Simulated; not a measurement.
# Run report: FeNiGe, single-point calculation

- system: FeNiGe (6 atoms in the cell)
- method: DFT PBEsol, scalar-relativistic, plane waves, PAW, spin-polarised

The structure derives from a Materials Project entry. Figures and captions count atoms from 1; the log counts them from 0 in places.

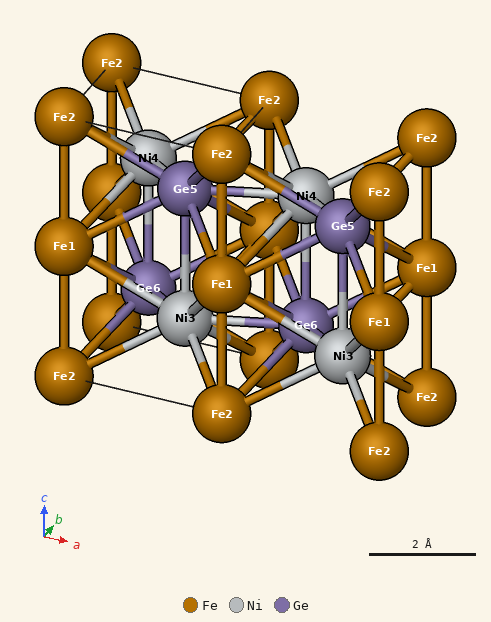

Figure 1. The input geometry (ball-and-stick view of the cell of the calculation, repeated 2 × 1 × 1, seen slightly off an axis; atoms are numbered from 1 in the order of the input). An atom can appear more than once, as a periodic image. Near neighbours in the periodic cell (some may lie outside the picture): Fe has 2 Fe at 2.54 Å, 6 Ge at 2.67 Å and 6 Ni at 2.67 Å; Ni has 6 Fe at 2.67 Å and 5 Ge at 2.35 to 2.54 Å; Ge has 6 Fe at 2.67 Å and 5 Ni at 2.35 to 2.54 Å.

## Key numbers

| quantity | value |
| --- | --- |
| outcome | converged |
| space group (tolerance 0.01 Å) | P6₃/mmc (194) |
| electrons treated | 96 |
| free energy | −29015.8014 eV |
| Fermi energy | 17.465 eV |
| gap on the k-point mesh | none (metallic) |
| net moment of the cell | 4.57 μB |
| integrated absolute moment | 5.22 μB |
| pressure | −7.09 GPa |
| largest force (length of the vector) | under 0.001 eV/Å |
| hardware | 2 threads of Arm Neoverse N1, 98 GiB of memory available, shared host |
| wall time | 98 s (CPU time 3.2 min) |
| peak memory | 0.74 GiB |

## Remarks

The cell is under a tension of 7.1 GPa at this level, so it is not at its equilibrium volume.

## The input
```yaml
crystal:
  lattice:
    - [4.0688679772, 0.0, 0.0]
    - [-2.0344339886, 3.5237430329, 0.0]
    - [0.0, 0.0, 5.083279]
  atoms:
    - { symbol: Fe, position: [0.0, 0.0, 0.5], spin: 2.3 }
    - { symbol: Fe, position: [0.0, 0.0, 0.0], spin: 2.3 }
    - { symbol: Ni, position: [0.66666667, 0.33333333, 0.25], spin: 0.11 }
    - { symbol: Ni, position: [0.33333333, 0.66666667, 0.75], spin: 0.11 }
    - { symbol: Ge, position: [0.66666667, 0.33333333, 0.75], spin: -0.04 }
    - { symbol: Ge, position: [0.33333333, 0.66666667, 0.25], spin: -0.04 }
magnetization:
  spin_polarized: true
basis:
  ecutwfc: 420
  fft_grid_basis: typed
kpoints:
  mp_grid: { grid: [9, 9, 8] }
hamiltonian:
  xc: pbesol
  pseudopotentials: { kind: paw }
scf:
  occupations: { method: gaussian, width: 0.05 }
output:
  forces: true
  stress: true
  eigenvalues: true
  bader: true
  write_density: true
  volumetric_format: npy
  populations: true
```

Run as:
```bash
dft run input.yaml --threads 2 --pin off --max-ram 4096MiB --backend cpu --events-out ev --progress --plain --runs-dir out
```

## The program's output
```
Engine: dft, aarch64-unknown-linux-gnu
Pseudopotentials: kind: paw
Pseudopotential: Fe, paw, valence charge 16, recommended cutoff 420 eV (normal), Fe.paw
Pseudopotential: Ni, paw, valence charge 18, recommended cutoff 420 eV (normal), Ni.paw
Pseudopotential: Ge, paw, valence charge 14, recommended cutoff 420 eV (normal), Ge.paw
Functional definition: PBEsol
  exchange = pbesol_x
  correlation = pbesol_c
Crystal: 6 atoms, lattice volume = 72.882 Å³
Basis set: ecut = 420 eV, 1397 PW (Γ), exchange–correlation on 60×60×72 points (8 copies of the dense FFT grid, shifted against one another)
Bands: 61, of which v1, the nominal top of the filled ones, is band 48 counted from 1 (47 counted from 0)
Symmetry: 24 space group operations
Space group: P63/mmc (ITA 194), of the structure as read, at distance tolerance 4.2e-5 Å
Magnetic group: BNS 194.263 (UNI 1493), of the structure as read, at distance tolerance 4.2e-5 Å
k-points: 60 of 648
Non-local potential: Fe, projectors of the file, l = 0: 3, l = 1: 2, l = 2: 3, l = 3: 1
Non-local potential: Ni, projectors of the file, l = 0: 3, l = 1: 2, l = 2: 3, l = 3: 1
Non-local potential: Ge, projectors of the file, l = 0: 2, l = 1: 2, l = 2: 3, l = 3: 1
PAW form: soft (Blöchl's): semilocal exchange-correlation on the pseudo side does not see the compensation charge
PAW frozen core: Fe, regenerated for the run's functional, and the local potential with it (the file was generated under x = pbe(κ = 0.804, μ = 0.2195149727645171), c = pbe(β = 0.06672455060314922))
PAW frozen core: Ni, regenerated for the run's functional, and the local potential with it (the file was generated under x = pbe(κ = 0.804, μ = 0.2195149727645171), c = pbe(β = 0.06672455060314922))
PAW frozen core: Ge, regenerated for the run's functional, and the local potential with it (the file was generated under x = pbe(κ = 0.804, μ = 0.2195149727645171), c = pbe(β = 0.06672455060314922))
PAW one-centre angular grid: Fe, 590 points (default); XC on 64 Gauss nodes
PAW one-centre angular grid: Ni, 590 points (default); XC on 64 Gauss nodes
PAW one-centre angular grid: Ge, 590 points (default); XC on 64 Gauss nodes
Initial density: superposition of atomic densities (chi_scale 0.1, normalization cell)
Starting moments: Σ|m| = 4.9 μB on 6 of 6 sites
Initial wavefunctions: pseudopotential atomic-orbital guess
Functional: x = pbesol(κ = 0.804, μ = 0.12345679012345678), c = pbesol(β = 0.046)
iter 1 solved again at ethr=1.73e-3 eV; its pass at ethr=3.10e-3 eV (dr2=1.66e0 eV) is discarded
SCF iter   1: F=—  HF=-29008.308916 eV  |F-HF|=—  |Δ(HF+E_count)|=         —  Δρ=4.39e-2 (↑2.02e-2 ↓4.39e-2)  dr2=1.66e0  dr2_m=2.31e-1  M=4.741 μB ∫|m|=5.191 μB  β_m=0.30  ethr=1.73e-3  ⟨swp⟩=1.4  Hψ=31723  notcnv=0
Mixer restart at iter 1: flushing history
preconditioner: auto → Kerker (q_TF=auto, 2.856 Å⁻¹)  [metal: Δε(μ)=0.010 eV  Ē_g=14.174 eV  σ=0.050 eV  W_gap=0.11  n_scr=22 (ndim 8)  ℏωp=34.8 eV  f_vac=0.000  D(μ)=6.60/eV (n_scr^D=84)]
spin=Collinear: Kerker preconditioning applied to the charge; magnetization (m = ρ↑ − ρ↓) channel mixes plain (no charge-response kernel on spin).
SCF iter   2: F=—  HF=-29010.533755 eV  |F-HF|=—  |Δ(HF+E_count)|=    2.22e0  Δρ=2.70e-2 (↑2.39e-2 ↓2.70e-2)  dr2=1.04e0  dr2_m=1.92e-1  M=4.820 μB ∫|m|=5.319 μB  β_m=0.44  ethr=1.73e-3  ⟨swp⟩=2.5  Hψ=10084  notcnv=0  defer=1
SCF iter   3: F=—  HF=-29013.476275 eV  |F-HF|=—  |Δ(HF+E_count)|=    2.94e0  Δρ=1.84e-2 (↑1.84e-2 ↓1.61e-2)  dr2=6.59e-1  dr2_m=7.38e-2  M=4.749 μB ∫|m|=5.302 μB  β_m=0.72  ethr=1.08e-3  ⟨swp⟩=2.0  Hψ=9812  notcnv=0  defer=250
SCF iter   4: F=—  HF=-29015.857157 eV  |F-HF|=—  |Δ(HF+E_count)|=    2.38e0  Δρ=2.45e-2 (↑1.92e-2 ↓2.45e-2)  dr2=1.09e0  dr2_m=6.28e-3  M=4.562 μB ∫|m|=5.205 μB  β_m=0.62  ethr=6.86e-4  ⟨swp⟩=3.1  Hψ=12050  notcnv=0  defer=636
SCF iter   5: F=—  HF=-29015.816030 eV  |F-HF|=—  |Δ(HF+E_count)|=   4.11e-2  Δρ=5.60e-3 (↑5.60e-3 ↓4.98e-3)  dr2=9.61e-2  dr2_m=1.67e-3  M=4.556 μB ∫|m|=5.194 μB  β_m=0.65  ethr=6.86e-4  ⟨swp⟩=2.8  Hψ=11059  notcnv=0  defer=664
SCF iter   6: F=—  HF=-29015.789936 eV  |F-HF|=—  |Δ(HF+E_count)|=   2.61e-2  Δρ=4.16e-3 (↑3.70e-3 ↓4.16e-3)  dr2=2.21e-2  dr2_m=7.81e-5  M=4.522 μB ∫|m|=5.162 μB  β_m=0.83  ethr=1.00e-4  ⟨swp⟩=2.3  Hψ=11038  notcnv=0  defer=666
SCF iter   7: F=—  HF=-29015.801317 eV  |F-HF|=—  |Δ(HF+E_count)|=   1.14e-2  Δρ=2.65e-3 (↑2.15e-3 ↓2.65e-3)  dr2=9.77e-3  dr2_m=6.92e-5  M=4.547 μB ∫|m|=5.186 μB  β_m=0.75  ethr=2.30e-5  ⟨swp⟩=2.0  Hψ=12654  notcnv=0  defer=666
SCF iter   8: F=—  HF=-29015.801081 eV  |F-HF|=—  |Δ(HF+E_count)|=   2.36e-4  Δρ=8.41e-4 (↑6.36e-4 ↓8.41e-4)  dr2=1.08e-3  dr2_m=1.15e-5  M=4.559 μB ∫|m|=5.199 μB  β_m=0.79  ethr=1.02e-5  ⟨swp⟩=2.0  Hψ=11461  notcnv=0  defer=666
SCF iter   9: F=—  HF=-29015.801393 eV  |F-HF|=—  |Δ(HF+E_count)|=   3.12e-4  Δρ=2.54e-4 (↑8.43e-5 ↓2.54e-4)  dr2=8.54e-5  dr2_m=7.53e-6  M=4.564 μB ∫|m|=5.205 μB  β_m=0.89  ethr=1.12e-6  ⟨swp⟩=2.0  Hψ=9085  notcnv=0  defer=666
SCF iter  10: F=—  HF=-29015.801428 eV  |F-HF|=—  |Δ(HF+E_count)|=   3.57e-5  Δρ=2.15e-4 (↑1.45e-4 ↓2.15e-4)  dr2=5.80e-5  dr2_m=2.46e-6  M=4.567 μB ∫|m|=5.208 μB  β_m=0.85  ethr=8.90e-8  ⟨swp⟩=2.0  Hψ=9876  notcnv=0  defer=666
SCF iter  11: F=—  HF=-29015.801440 eV  |F-HF|=—  |Δ(HF+E_count)|=   1.21e-5  Δρ=8.35e-5 (↑2.85e-5 ↓8.35e-5)  dr2=6.99e-6  dr2_m=6.75e-7  M=4.566 μB ∫|m|=5.207 μB  β_m=0.93  ethr=6.04e-8  ⟨swp⟩=2.0  Hψ=9031  notcnv=0  defer=666
SCF iter  12: F=—  HF=-29015.801442 eV  |F-HF|=—  |Δ(HF+E_count)|=   2.07e-6  Δρ=1.75e-5 (↑1.50e-5 ↓1.75e-5)  dr2=4.97e-7  dr2_m=3.16e-8  M=4.565 μB ∫|m|=5.207 μB  β_m=0.86  ethr=7.28e-9  ⟨swp⟩=2.0  Hψ=9049  notcnv=0  defer=666
SCF iter  13: F=—  HF=-29015.801442 eV  |F-HF|=—  |Δ(HF+E_count)|=   8.19e-8  Δρ=6.86e-6 (↑3.54e-6 ↓6.86e-6)  dr2=5.15e-8  dr2_m=3.51e-9  M=4.565 μB ∫|m|=5.207 μB  β_m=0.77  ethr=5.18e-10  ⟨swp⟩=2.0  Hψ=9376  notcnv=0  defer=666
SCF iter  14: F=-29015.801442 eV  HF=-29015.801442 eV  |F-HF|=2.35e-8  |Δ(HF+E_count)|=   7.81e-9  Δρ=3.56e-6 (↑2.75e-6 ↓3.56e-6)  dr2=2.44e-8  dr2_m=1.90e-10  M=4.565 μB ∫|m|=5.207 μB  ethr=5.36e-11  ⟨swp⟩=8.2  Hψ=32571  notcnv=0
SCF 1 converged in 14 iterations: F = -29015.801442 eV  dr2 = 2.44e-8
  greatest PAW one-centre occupation: 1.003 electrons in one spin orbital (limit 2), on the Fe atom at site 1 (counted from 0), in its partial waves of l = 1
```

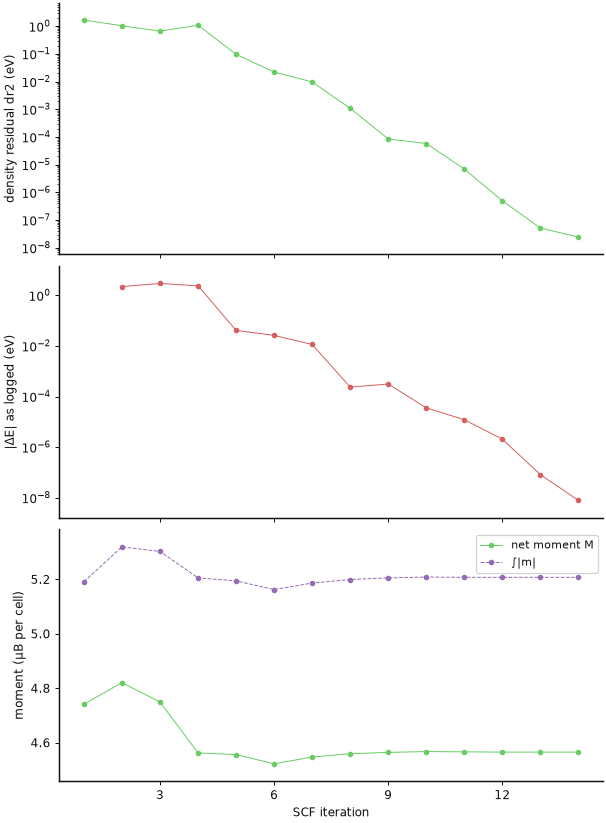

Figure 2. Convergence of the self-consistent field: density residual dr2, size of the energy change and magnetic moment against the SCF iteration. The residual falls almost steadily, with no more than small rises. The net moment goes from 4.7 to 4.6 μB per cell.

```
SCF converged after 14 iterations
Magnetization: 4.5651 μB (50.2826 up, 45.7174 down)
Absolute magnetization: 5.2171 μB (∫|ρ↑−ρ↓|, with the PAW one-centre terms)
Spin contamination: 0.2582 ħ² per cell (⟨S²⟩ above its minimum at these occupations)
Per-site moments (μB) at R_I (Å): [(2.267094467406908, 1.04842629375), (2.267094467406908, 1.04842629375), (0.11220392034569335, 0.9690293340475278), (0.11220392034569321, 0.9690293340475278), (-0.042026958016819105, 0.9690293340475278), (-0.042026958016819285, 0.9690293340475278)]
Free energy (F): -29015.801442 eV
Harris-Foulkes:  -29015.801442 eV  (|F-HF|=2.35e-8)
Internal energy: -29015.793377 eV  (E = F + TS)
E sigma→0 (E₀):  -29015.797410 eV
Entropy (-TS):   -0.008065 eV (-1.344 meV/atom)
Fermi energy:    17.465058 eV
--- Per-component energies (eV) ---
  E_band       = -1123.318722
  E_kinetic    = 1497.387370
  E_local      = -15253.218789  (includes V_loc(G=0)·N_el)
  E_nonlocal   = 2567.565143
  E_hartree    = 6503.904694
  E_xc         = -554.726177
  E_vxc        = -653.281898  (∫ρ·V_xc dr)
  E_paw        = -9830.194350  (= ΣΔE_a)
  E_vpaw       = -2289.595382  (= ΣTr[D̂ρ^β])
  E_aug_tail   = 0.003559  (compensation charges beyond the density's cutoff)
  E_ewald      = -13949.103681
  E_core_change = 2.588853  (= ΣΔE_core)
  E_smearing   = -0.008065  (= −TS)
  E_closure    = -0.000000  (closes the sum)
  Σ components = -29015.801442   (vs F -29015.801442, Δ=0.00e0)
--- Forces (eV/Å), atoms counted from 1 ---
  atom   1  Fe    -0.00000000    -0.00000000    -0.00000000
  atom   2  Fe    -0.00000000     0.00000000     0.00000000
  atom   3  Ni     0.00000000     0.00000000     0.00000000
  atom   4  Ni    -0.00000000    -0.00000000    -0.00000000
  atom   5  Ge     0.00000000     0.00000000     0.00000000
  atom   6  Ge    -0.00000000    -0.00000000    -0.00000000
  max |Σ_I F_I| component: 9.25e-17 eV/Å
--- Stress (GPa, compression-positive) ---
       -7.231173       0.000000       0.000000
        0.000000      -7.231173      -0.000000
        0.000000      -0.000000      -6.805806
  P = ⅓ Tr σ = -7.0894 GPa (-70.894 kbar)
--- Band table (eV; the first three rows and the last of 120) ---
  k-point 0 ↑: bands = ["-85.7149", "-85.7147", "-70.5374", "-70.5147", "-46.3264", "-46.3264", "-46.3254", "-46.3254", "-46.1779", "-46.1747", "-36.7962", "-36.7486", "-36.7486", "-36.7278", "-36.7278", "-36.5933", "-7.2640", "-7.2554", "-7.2409", "-7.2409", "-7.2122", "-7.2122", "-7.2030", "-7.2030", "-7.2020", "-7.2020", "4.7869", "8.7224", "11.3045", "12.3669", "12.3669", "13.6166", "13.7964", "13.7964", "13.8675", "13.8675", "13.9587", "13.9587", "15.4744", "15.4744", "15.6648", "15.7640", "15.7640", "15.8847", "15.8847", "16.3449", "16.5763", "16.5763", "17.6024", "19.1745", "19.9834", "19.9834", "20.0538", "20.0538", "20.3493", "21.6382", "21.6382", "21.7073", "25.9539", "25.9539", "26.4856"]
  k-point 1 ↑: bands = ["-85.7149", "-85.7147", "-70.5365", "-70.5156", "-46.3264", "-46.3264", "-46.3254", "-46.3254", "-46.1778", "-46.1748", "-36.7886", "-36.7478", "-36.7478", "-36.7286", "-36.7286", "-36.6011", "-7.2633", "-7.2553", "-7.2401", "-7.2401", "-7.2145", "-7.2145", "-7.2018", "-7.2018", "-7.2017", "-7.2017", "4.8763", "8.3791", "11.6028", "12.3955", "12.3955", "13.5797", "13.5797", "13.6612", "13.9735", "13.9735", "14.0291", "14.0291", "15.5135", "15.5135", "15.6020", "15.7659", "15.7659", "15.8861", "15.8861", "16.3413", "16.5369", "16.5369", "17.6984", "19.2528", "19.9235", "20.0128", "20.0128", "20.1528", "20.1528", "21.5483", "21.5483", "22.1580", "25.0836", "25.0836", "26.1112"]
  k-point 2 ↑: bands = ["-85.7149", "-85.7147", "-70.5340", "-70.5180", "-46.3263", "-46.3263", "-46.3255", "-46.3255", "-46.1775", "-46.1752", "-36.7667", "-36.7455", "-36.7455", "-36.7309", "-36.7309", "-36.6232", "-7.2612", "-7.2551", "-7.2379", "-7.2379", "-7.2192", "-7.2192", "-7.2008", "-7.2008", "-7.2000", "-7.2000", "5.1424", "7.6572", "12.2064", "12.4809", "12.4809", "13.3097", "13.3097", "13.7471", "14.0156", "14.0156", "14.1413", "14.1413", "15.4537", "15.6191", "15.6191", "15.7732", "15.7732", "15.8939", "15.8939", "16.2086", "16.4254", "16.4254", "18.0047", "19.3126", "19.5965", "20.1013", "20.1013", "20.4079", "20.4079", "21.3718", "21.3718", "22.8004", "23.9356", "23.9356", "25.4411"]
  k-point 59 ↓: bands = ["-85.5542", "-85.5542", "-67.9653", "-67.9653", "-46.1670", "-46.1670", "-46.1668", "-46.1668", "-46.0294", "-46.0294", "-34.2312", "-34.2312", "-34.2310", "-34.2310", "-34.2015", "-34.2015", "-7.2672", "-7.2672", "-7.2390", "-7.2390", "-7.2350", "-7.2350", "-7.2178", "-7.2178", "-7.2166", "-7.2166", "7.9482", "7.9482", "11.0832", "11.0832", "12.1858", "12.1858", "14.0897", "14.0897", "14.8947", "14.8947", "15.2005", "15.2005", "15.5497", "15.5497", "15.7155", "15.7155", "16.9974", "16.9974", "17.3525", "17.3525", "17.3590", "17.3590", "17.9497", "17.9497", "18.5451", "18.5451", "22.9757", "22.9757", "23.7238", "23.7238", "25.3953", "25.3953", "26.2639", "26.2639", "26.8354"]
--- Löwdin populations: 6 sites ---
  site symbol       q [e]    m [muB]
     0     Fe     15.5115     2.3112
     1     Fe     15.5115     2.3112
     2     Ni     17.5330     0.1101
     3     Ni     17.5330     0.1101
     4     Ge     14.6108    -0.1057
     5     Ge     14.6108    -0.1057
  spilling = 0.007182 (of n_electrons = 96.000000)
--- Bader charges: 6 sites ---
  site symbol  charge [e]  shift [e]    m [muB]
     0     Fe      0.2843     0.0003     2.2999
     1     Fe      0.2843     0.0003     2.2999
     2     Ni     -0.2940     0.0029     0.0723
     3     Ni     -0.2940     0.0029     0.0723
     4     Ge      0.0098     0.0027    -0.0897
     5     Ge      0.0098     0.0027    -0.0897
  estimated error of the sums over rays = 4.3e-4 e
```

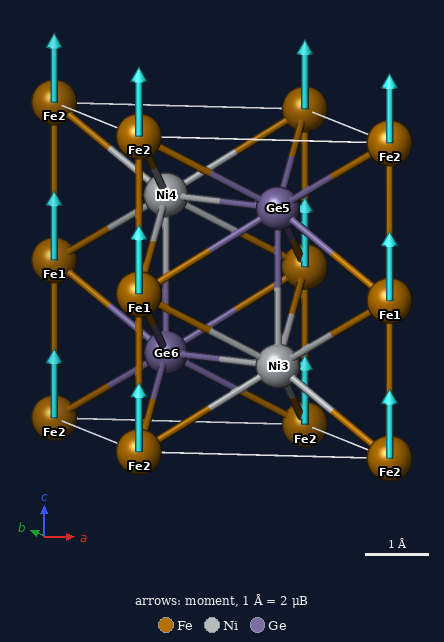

Figure 3. Magnetic moments of the sites as teal arrows (ball-and-stick view of the cell of the calculation, seen slightly off an axis; atoms are numbered from 1 in the order of the input); small moments hardly show. The run is collinear, so the axis drawn is arbitrary. Site moments: Fe1, Fe2 (2.27 μB); Ni3, Ni4 (0.11 μB). They are counted near the atoms and needn't add up to the moment of the cell.

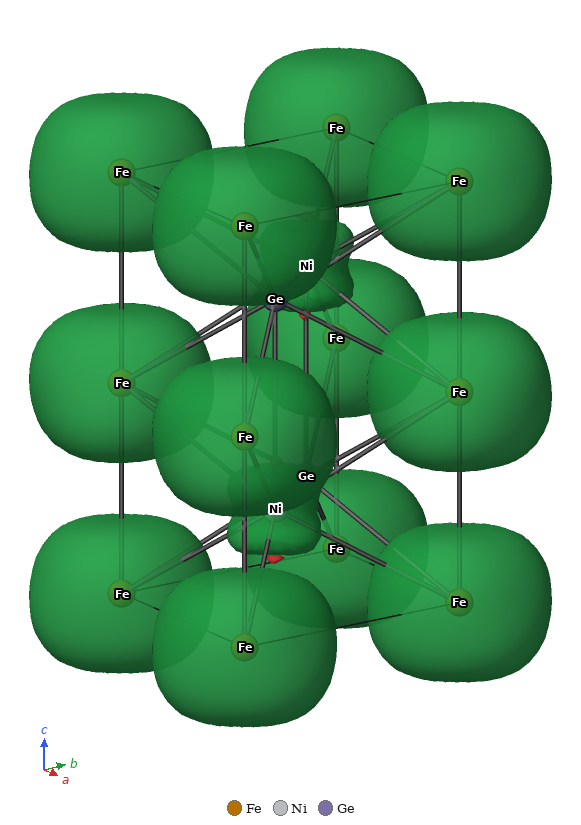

Figure 4. Isosurfaces of the spin density at +0.04 (green) and −0.04 e/Å³ (red), seen slightly off an axis. Sticks mark near contacts. The outline is the cell set on symmetry axes. The cell of the calculation (6 atoms) carries 4.6 μB net. Core electrons are frozen (PAW), so the fields are smoothed inside the atomic spheres.

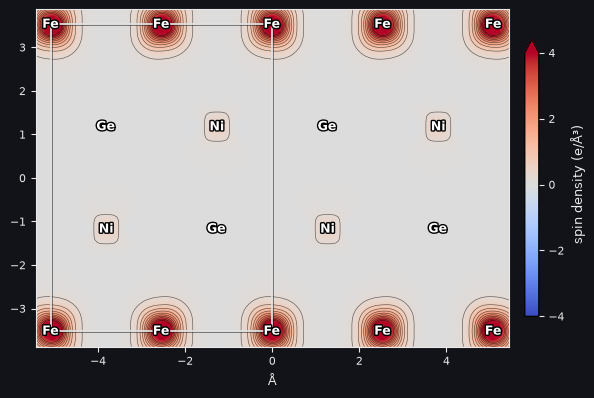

Figure 5. Spin density on the (110) plane of the conventional cell. Atoms in the plane: Fe, Ni and Ge. The cell of the calculation (6 atoms) carries 4.6 μB net.
